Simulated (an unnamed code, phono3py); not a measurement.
# Scattering channels in CaO (Lime, Fm-3m), one at a time, part 4 of 5

Wanted: the sensitivity of κ of CaO (Lime) to the choices of the transport step.

Experimental results on record:
- thermal conductivity 27 W/m/K near room temperature (given in “Combining the AFLOW GIBBS and Elastic Libraries to efficiently and robustly screen thermo-mechanical properties of solids”, 2017, arXiv:1611.05714)
- thermal conductivity 27 W/m/K near room temperature (given in “Predicting the lattice thermal conductivity of solids by solving the Boltzmann transport equation: AFLOW - AAPL an automated, accurate and efficient framework”, 2017, arXiv:1611.05481)

phono3py 4.10.0; DFT LDA, scalar-relativistic, plane waves, PAW; PAW set soft_1; phono3py on the unnamed code's force constants.

So far, κ at 300 K (W/m/K): step 2 (relaxation-time solution) 36.8; step 13 (boundary mean free path 0.03 micrometre) 15.2; step 14 (q-mesh of the transport sums 19×19×19, solver LBTE) 38.9; step 15 (solver RTA with coherences (SMM19)) 36.9; step 16 (delta function Gaussian, sigma 0.05 THz) 37.2.

## Step 17: Gaussian smearing, third order supercell 3×3×3, supercell 6×6×6 (run 2)

A Gaussian replaces the tetrahedron method for energy conservation; its width must match the mesh.

Input file phono3py.yaml:

```yaml
phono3py:
  version: "4.10.0"
  frequency_unit_conversion_factor: 15.633302
  symmetry_tolerance: 1.00000e-05

physical_unit:
  atomic_mass: "AMU"
  length: "angstrom"

space_group:
  type: "Fm-3m"
  number: 225
  Hall_symbol: "-F 4 2 3"

primitive_matrix:
- [  1.000000000000000,  0.000000000000000,  0.000000000000000 ]
- [  0.000000000000000,  1.000000000000000,  0.000000000000000 ]
- [  0.000000000000000,  0.000000000000000,  1.000000000000000 ]

supercell_matrix:
- [   3,   0,   0 ]
- [   0,   3,   0 ]
- [   0,   0,   3 ]

# [primitive_cell block left out]
unit_cell:
  lattice:
  - [     0.000000000000000,     2.353680541300000,     2.353680541300000 ] # a
  - [     2.353680541300000,     0.000000000000000,     2.353680541300000 ] # b
  - [     2.353680541300000,     2.353680541300000,     0.000000000000000 ] # c
  points:
  - symbol: Ca # 1
    coordinates: [  0.000000000000000,  0.000000000000000,  0.000000000000000 ]
    mass: 40.078000
    reduced_to: 1
  - symbol: O # 2
    coordinates: [  0.500000000000000,  0.500000000000000,  0.500000000000000 ]
    mass: 15.999000
    reduced_to: 2

# [supercell block left out]
phonon_supercell_matrix:
- [   6,   0,   0 ]
- [   0,   6,   0 ]
- [   0,   0,   6 ]

# [phonon_primitive_cell block left out]
# [phonon_supercell block left out]
nac:
  born_effective_charge:
  - # 1 (Ca)
    - [  2.375246058980478,  0.000000000000000,  0.000000000000000 ]
    - [  0.000000000000000,  2.375246058980478,  0.000000000000000 ]
    - [  0.000000000000000,  0.000000000000000,  2.375246058980478 ]
  - # 2 (O)
    - [ -2.375246058980478,  0.000000000000000,  0.000000000000000 ]
    - [  0.000000000000000, -2.375246058980478,  0.000000000000000 ]
    - [  0.000000000000000,  0.000000000000000, -2.375246058980478 ]
  dielectric_constant:
    - [  3.870742920998764,  0.000000000000000,  0.000000000000000 ]
    - [  0.000000000000000,  3.870742920998764,  0.000000000000000 ]
    - [  0.000000000000000,  0.000000000000000,  3.870742920998764 ]
  unit_conversion_factor: 14.399645
```

Run with:

```bash
$ phono3py phono3py.yaml --mesh 23 23 23 --br --isotope --sigma 1 --ts 100 300 600
```

The program printed:

```text
[banner, memory and clock lines left out]
Rust backend (phonors) using rayon (8 threads).
Running in phono3py.load mode.
Spglib version 2.8.0
----------------------------- General settings -----------------------------
Run mode: conductivity-RTA
HDF5 data compression filter: gzip
Crystal structure was read from "phono3py.yaml".
Supercell (dim): [3 3 3]
Phonon supercell (dim-fc2): [6 6 6]
Primitive matrix:
  [1. 0. 0.]
  [0. 1. 0.]
  [0. 0. 1.]
Spacegroup: Fm-3m (225)
Use -v option to watch primitive cell, unit cell, and supercell structures.
[...]
10.667   (   1.515  -17.141    0.000)   17.208
  11.264   ( -18.807    4.639    0.000)   19.370
=================== End of collection of collisions ===================
----------- Thermal conductivity (W/m-k) for sigma=1.0 -----------
#  T(K)        xx         yy         zz         yz         xz         xy
  100.0     121.460    121.460    121.460     -0.000     -0.000      0.000
  300.0      31.791     31.791     31.791     -0.000     -0.000      0.000
  600.0      15.866     15.866     15.866     -0.000     -0.000      0.000

Thermal conductivity related properties and sigma 1.0
were written into "kappa-m232323-s1.hdf5".
Summary of calculation was written in "phono3py.yaml".
```

It took 73 s on 8 threads of Arm Neoverse V1, shared host; peak memory 0.35 GiB.

Numbers from this step:

| Item | Value |
| --- | --- |
| κ at 300 K | 31.79 W/m/K |
| κ xx, yy, zz at 300 K | 31.79, 31.79, 31.79 W/m/K |

W/m/K. Kappa, by row:

| T (K) | xx | yy | zz | yz | xz | xy |
| --- | --- | --- | --- | --- | --- | --- |
| 100 | 121.5 | 121.5 | 121.5 | 0 | 0 | 0 |
| 300 | 31.79 | 31.79 | 31.79 | 0 | 0 | 0 |
| 600 | 15.87 | 15.87 | 15.87 | 0 | 0 | 0 |

With a width of 1 THz κ at 300 K is 31.8 W/(m K), -13.5 % from the tetrahedron value; a width this large blurs energy conservation.

Between step 16 and this run (sigma 1 THz) the value for the κ at 300 K moves from 37.2 W/m/K to 31.8 W/m/K (-14 %).

## Step 18: Two-phonon phase space, third order supercell 3×3×3, supercell 6×6×6

The two-phonon density of states counts the channels open to a mode, without matrix elements.

phono3py.yaml is that of step 17.

Run with:

```bash
$ phono3py phono3py.yaml --mesh 27 27 27 --jdos --gp 0 --num-freq-points 80
```

The program printed:

```text
[banner, memory and clock lines left out]
Rust backend (phonors) using rayon (8 threads).
Running in phono3py.load mode.
Spglib version 2.8.0
----------------------------- General settings -----------------------------
Run mode: jdos
HDF5 data compression filter: gzip
Crystal structure was read from "phono3py.yaml".
Supercell (dim): [3 3 3]
Phonon supercell (dim-fc2): [6 6 6]
Primitive matrix:
  [1. 0. 0.]
  [0. 1. 0.]
  [0. 0. 1.]
Spacegroup: Fm-3m (225)
Use -v option to watch primitive cell, unit cell, and supercell structures.
NAC parameters were read from "phono3py.yaml".
fc3 was read from "fc3.hdf5".
fc2 was read from "fc2.hdf5".
----------------------------- Force constants ------------------------------
Max drift of fc3: -0.00000000 (xyx) -0.00000000 (xyx) -0.00000000 (xxy)
Max drift of fc2: -0.00000000 (yy) -0.00000000 (yy)
--------------------------- Calculation settings ---------------------------
Non-analytical term correction (NAC): True
NAC unit conversion factor:  14.39964
BZ integration: Tetrahedron-method
Cutoff frequency: 0.01
Number of frequency sampling points: 80
Mesh sampling: [ 27 27 27 ]
Generating grid system ... [ 27 27 27 ]
  PRB 50, 13035(R) (1994), PRB 55, 10355 (1997)
  G-cutoff distance: 1.40, Number of G-points: 307, Lambda: 0.29
--------------------------------- Joint DOS ---------------------------------
Running harmonic phonon calculations...
======================= Grid point 0 (1/1) =======================
q-point: ( 0.00  0.00  0.00)
Number of triplets: 560
Frequency
  -0.000
   0.000
   0.000
   8.705
   8.705
   8.705
Tetrahedron method is used.
Calculations at 80 frequency points are divided into 8 batches.
1/8: [ 1  2  3  4  5  6  7  8  9 10]
2/8: [11 12 13 14 15 16 17 18 19 20]
3/8: [21 22 23 24 25 26 27 28 29 30]
4/8: [31 32 33 34 35 36 37 38 39 40]
5/8: [41 42 43 44 45 46 47 48 49 50]
6/8: [51 52 53 54 55 56 57 58 59 60]
7/8: [61 62 63 64 65 66 67 68 69 70]
8/8: [71 72 73 74 75 76 77 78 79 80]
JDOS is written into "jdos-m272727-g0.dat".
```

Wall time 3.9 s (8 threads); peak memory 0.35 GiB; 5.4 s of CPU time.

The joint density of states at Gamma has structure finer than the step of the table below, so its rows give means over 2 THz, whole bins alone (the curve runs from 0 to 34.3 THz). Peaks (THz: height): absorption class 0.4: 6.10, 3.0: 6.62; decay class 15.6: 4.79, 19.5: 5.42, 23.4: 1.72.

The joint density of states at Gamma by frequency; means over each step:

| frequency (THz) | absorption class (1/THz) | decay class (1/THz) |
| --- | --- | --- |
| 2 | 3.50 | 0.00828 |
| 4 | 5.24 | 0.0358 |
| 6 | 1.70 | 0.0902 |
| 8 | 0.827 | 0.195 |
| 10 | 0.409 | 0.469 |
| 12 | 0.204 | 1.21 |
| 14 | 0.0816 | 1.83 |
| 16 | 0.0141 | 3.51 |
| 18 | 0 | 2.84 |
| 20 | 0 | 4.19 |
| 22 | 0 | 1.29 |
| 24 | 0 | 1.54 |
| 26 | 0 | 0.479 |
| 28 | 0 | 0.118 |
| 30 | 0 | 0.0934 |
| 32 | 0 | 0.0587 |

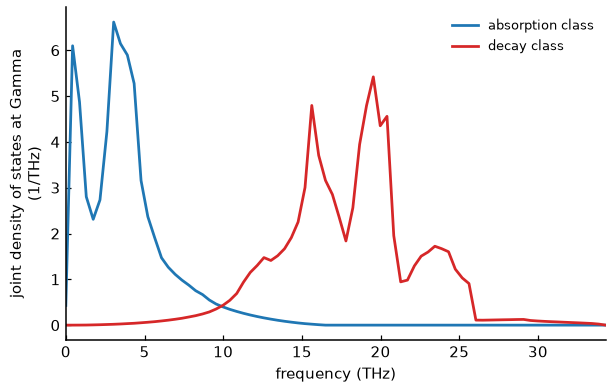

Joint density of states at Gamma, plotted against frequency.

## Step 19: Without the dipole term, third order supercell 3×3×3, supercell 6×6×6

Dropping the dipole term tests how much its part of the interpolation matters for κ.

phono3py.yaml is that of step 18.

Run with:

```bash
$ phono3py phono3py.yaml --mesh 23 23 23 --br --isotope --nonac --ts 100 300 600
```

The program printed:

```text
Rust backend (phonors) using rayon (8 threads).
Running in phono3py.load mode.
Spglib version 2.8.0
----------------------------- General settings -----------------------------
Run mode: conductivity-RTA
HDF5 data compression filter: gzip
Crystal structure was read from "phono3py.yaml".
Supercell (dim): [3 3 3]
Phonon supercell (dim-fc2): [6 6 6]
Primitive matrix:
  [1. 0. 0.]
  [0. 1. 0.]
  [0. 0. 1.]
Spacegroup: Fm-3m (225)
Use -v option to watch primitive cell, unit cell, and supercell structures.
fc3 was read from "fc3.hdf5".
fc2 was read from "fc2.hdf5".
----------------------------- Force constants ------------------------------
Max drift of fc3: -0.00000000 (xyx) -0.00000000 (xyx) -0.00000000 (xxy)
Max drift of fc2: -0.00000000 (yy) -0.00000000 (yy)
--------------------------- Calculation settings ---------------------------
BZ integration: Tetrahedron-method
Temperature:  100.0  300.0  600.0
Cutoff frequency: 0.01
Mesh sampling: [ 23 23 23 ]
Generating grid system ... [ 23 23 23 ]
fc3-r2q-transformation over three atoms: True
--------------------------- Phonon calculations ----------------------------
Running harmonic phonon calculations...
-------------------- Lattice thermal conductivity (RTA) --------------------
Running heat capacity calculations...
Running velocity calculations...
Running isotope scattering calculations with tetrahedron method...
======================= Grid point 0 (1/364) =======================
q-point: ( 0.00  0.00  0.00)
Boundary mean free path (millimeter): 1000.000
Mass variance parameters: 2.98e-04 3.36e-05
Number of triplets: 364
Frequency     group velocity (x, y, z)     |gv|
  -0.000   (   0.000    0.000    0.000)    0.000
  -0.000   (   0.000    0.000    0.000)    0.000
   0.000   (   0.000    0.000    0.000)    0.000
   8.705   (   0.000    0.000    0.000)    0.000
   8.705   (   0.000    0.000    0.000)    0.000
   8.705   (   0.000    0.000    0.000)    0.000
======================= Grid point 1 (2/364) =======================
q-point: ( 0.04  0.00  0.00)
Boundary mean free path (millimeter): 1000.000
Mass variance parameters: 2.98e-04 3.36e-05
Number of triplets: 1156
Frequency     group velocity (x, y, z)     |gv|
   0.824   ( -29.368   29.368   29.368)   50.867
   0.824   ( -29.368   29.368   29.368)   50.867
   1.302   ( -46.826   46.826   46.826)   81.105
   8.745   (  -2.691    2.691    2.691)    4.661
   8.745   (  -2.691    2.691    2.691)    4.661
  10.036   ( -85.851   85.851   85.851)  148.697
[361 grid points left out]
======================= Grid point 2943 (364/364) =======================
q-point: (-0.26  0.48  0.22)
Boundary mean free path (millimeter): 1000.000
Mass variance parameters: 2.98e-04 3.36e-05
Number of triplets: 3180
Frequency     group velocity (x, y, z)     |gv|
   7.464   (  18.239    5.274   -0.000)   18.986
   8.227   ( -19.386   21.090   -0.000)   28.646
   8.326   (   2.607  -22.383    0.000)   22.534
  10.436   (   8.371   16.044   -0.000)   18.097
  10.631   (   1.952  -17.867    0.000)   17.973
  11.297   ( -13.918    5.020    0.000)   14.796
=================== End of collection of collisions ===================
----------- Thermal conductivity (W/m-k) with tetrahedron method -----------
#  T(K)        xx         yy         zz         yz         xz         xy
  100.0     148.864    148.864    148.864     -0.000     -0.000      0.000
  300.0      36.776     36.776     36.776     -0.000     -0.000      0.000
  600.0      18.440     18.440     18.440     -0.000     -0.000      0.000

Thermal conductivity related properties were written into
"kappa-m232323.hdf5".
Summary of calculation was written in "phono3py.yaml".
```

It took 83 s on 8 threads; peak memory 0.35 GiB.

This step gave:

* κ at 300 K: 36.78 W/m/K
* κ xx, yy, zz at 300 K: 36.78, 36.78, 36.78 W/m/K

W/m/K. Kappa, by row:

| T (K) | xx | yy | zz | yz | xz | xy |
| --- | --- | --- | --- | --- | --- | --- |
| 100 | 148.9 | 148.9 | 148.9 | 0 | 0 | 0 |
| 300 | 36.78 | 36.78 | 36.78 | 0 | 0 | 0 |
| 600 | 18.44 | 18.44 | 18.44 | 0 | 0 | 0 |

κ at 300 K goes from 36.8 to 36.8 W/(m K). Only the interpolation between the solved wavevectors changes, and the fewer these are, the more it matters.

## Step 20: A changed mass, third order supercell 3×3×3, supercell 6×6×6

Changing one mass at fixed force constants separates the effect of mass from that of bonding.

phono3py.yaml is that of step 19.

Run with:

```bash
$ phono3py phono3py.yaml --mesh 23 23 23 --br --mass 50.098 15.999 --ts 100 300 600
```

The program printed:

```text
[banner, memory and clock lines left out]
Rust backend (phonors) using rayon (8 threads).
Running in phono3py.load mode.
Spglib version 2.8.0
----------------------------- General settings -----------------------------
Run mode: conductivity-RTA
HDF5 data compression filter: gzip
Crystal structure was read from "phono3py.yaml".
Supercell (dim): [3 3 3]
Phonon supercell (dim-fc2): [6 6 6]
Primitive matrix:
  [1. 0. 0.]
  [0. 1. 0.]
  [0. 0. 1.]
Spacegroup: Fm-3m (225)
Use -v option to watch primitive cell, unit cell, and supercell structures.
NAC parameters were read from "phono3py.yaml".
fc3 was read from "fc3.hdf5".
fc2 was read from "fc2.hdf5".
----------------------------- Force constants ------------------------------
Max drift of fc3: -0.00000000 (xyx) -0.00000000 (xyx) -0.00000000 (xxy)
Max drift of fc2: -0.00000000 (yy) -0.00000000 (yy)
--------------------------- Calculation settings ---------------------------
Non-analytical term correction (NAC): True
NAC unit conversion factor:  14.39964
BZ integration: Tetrahedron-method
Temperature:  100.0  300.0  600.0
Cutoff frequency: 0.01
Mesh sampling: [ 23 23 23 ]
Generating grid system ... [ 23 23 23 ]
fc3-r2q-transformation over three atoms: True
--------------------------- Phonon calculations ----------------------------
  PRB 50, 13035(R) (1994), PRB 55, 10355 (1997)
  G-cutoff distance: 1.40, Number of G-points: 307, Lambda: 0.29
Running harmonic phonon calculations...
-------------------- Lattice thermal conductivity (RTA) --------------------
Running heat capacity calculations...
Running velocity calculations...
======================= Grid point 0 (1/364) =======================
q-point: ( 0.00  0.00  0.00)
Boundary mean free path (millimeter): 1000.000
Number of triplets: 364
Frequency     group velocity (x, y, z)     |gv|
   0.000   (   0.000    0.000    0.000)    0.000
   0.000   (   0.000    0.000    0.000)    0.000
   0.000   (   0.000    0.000    0.000)    0.000
   8.453   (   0.000    0.000    0.000)    0.000
   8.453   (   0.000    0.000    0.000)    0.000
   8.453   (   0.000    0.000    0.000)    0.000
======================= Grid point 1 (2/364) =======================
q-point: ( 0.04  0.00  0.00)
Boundary mean free path (millimeter): 1000.000
Number of triplets: 1156
Frequency     group velocity (x, y, z)     |gv|
   0.744   ( -26.625   26.625   26.625)   46.116
   0.744   ( -26.625   26.625   26.625)   46.116
   1.203   ( -43.250   43.250   43.250)   74.912
   8.477   (  -1.726    1.726    1.726)    2.989
   8.477   (  -1.726    1.726    1.726)    2.989
  16.568   (   1.704   -1.704   -1.704)    2.951
[361 grid points left out]
======================= Grid point 2943 (364/364) =======================
q-point: (-0.26  0.48  0.22)
Boundary mean free path (millimeter): 1000.000
Number of triplets: 3180
Frequency     group velocity (x, y, z)     |gv|
   6.646   (  16.119    4.097   -0.000)   16.631
   7.394   ( -16.673   17.395   -0.000)   24.095
   7.473   (   2.082  -18.379    0.000)   18.497
  10.437   (  13.256   16.244   -0.000)   20.967
  10.665   (   1.559  -17.546    0.000)   17.615
  11.264   ( -18.852    4.821    0.000)   19.459
=================== End of collection of collisions ===================
----------- Thermal conductivity (W/m-k) with tetrahedron method -----------
#  T(K)        xx         yy         zz         yz         xz         xy
  100.0     142.781    142.781    142.781     -0.000     -0.000      0.000
  300.0      29.444     29.444     29.444     -0.000     -0.000      0.000
  600.0      14.079     14.079     14.079     -0.000     -0.000      0.000

Thermal conductivity related properties were written into
"kappa-m232323.hdf5".
Summary of calculation was written in "phono3py.yaml".
```

Wall time 72 s (8 threads); peak memory 0.35 GiB.

This step gave:

```yaml
kappa_at_300_k: 29.44 W/m/K
kappa_xx_yy_zz_at_300_k: 29.44, 29.44, 29.44 W/m/K
```

W/m/K. Kappa, by row:

| T (K) | xx | yy | zz | yz | xz | xy |
| --- | --- | --- | --- | --- | --- | --- |
| 100 | 142.8 | 142.8 | 142.8 | 0 | 0 | 0 |
| 300 | 29.44 | 29.44 | 29.44 | 0 | 0 | 0 |
| 600 | 14.08 | 14.08 | 14.08 | 0 | 0 | 0 |

Without isotope scattering in either run, κ at 300 K goes from 39.2 to 29.4 W/(m K).

(Part 4 of 5 ends here.)

[Logs are printed without paths, hosts, clocks, repeated set-up lines and the standing remarks that a program may print on its own settings, such as how far it seeks lower states.]

[Hosts, paths, dates, database ids (printed as entryN), source tags and the programs' standing remarks are cut or masked in the printed files.]

[A step with changed settings may run another functional than the one named; its input shows which.]
